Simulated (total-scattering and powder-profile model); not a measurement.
# Distances between atoms in FeP: the function G(r)

FeP (space group Pnma, No. 62), a = 5.187 Å, b = 3.093 Å and c = 5.793 Å. Total scattering of X-rays by this structure would give the G(r) below, computed and cut at Q = 25 Å⁻¹.

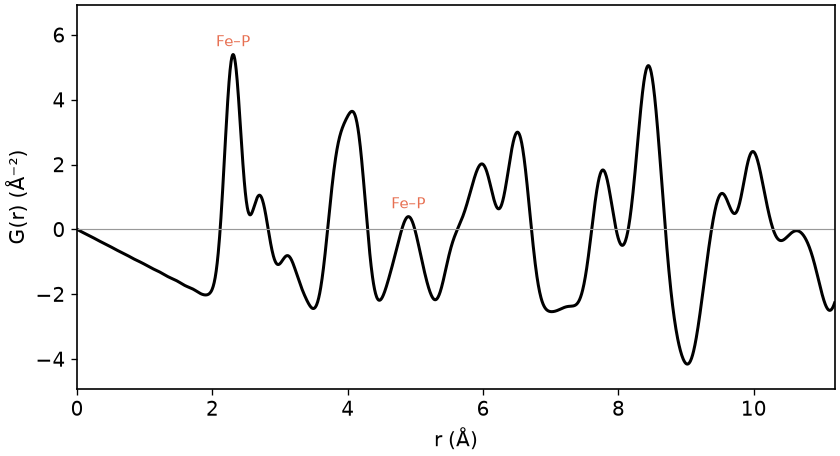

Fe–P pairs make the first peak, at 2.31 Å. In the structure Fe has six P neighbours at 2.26 to 2.35 Å. P–P pairs at 2.63 Å lie under the same peak or beside it. Next come Fe–Fe pairs at 2.66 to 2.79 Å. With X-rays a pair counts by the product of its electrons: Fe–Fe weighs 3.0 times as much as P–P. Below the first distance there are no pairs, so G(r) falls along −4πρ₀r, here with ρ₀ = 0.086 atoms/Å³.

| pair | distance (Å) | neighbours per first atom |
| --- | --- | --- |
| Fe–P | 2.26 to 2.35 | 6 |
| P–P | 2.63 | 2 |
| Fe–Fe | 2.66 to 2.79 | 4 |
| Fe–Fe | 3.09 | 2 |
| P–P | 3.09 | 2 |
| P–P | 3.34 | 6 |
| P–P | 3.66 | 2 |
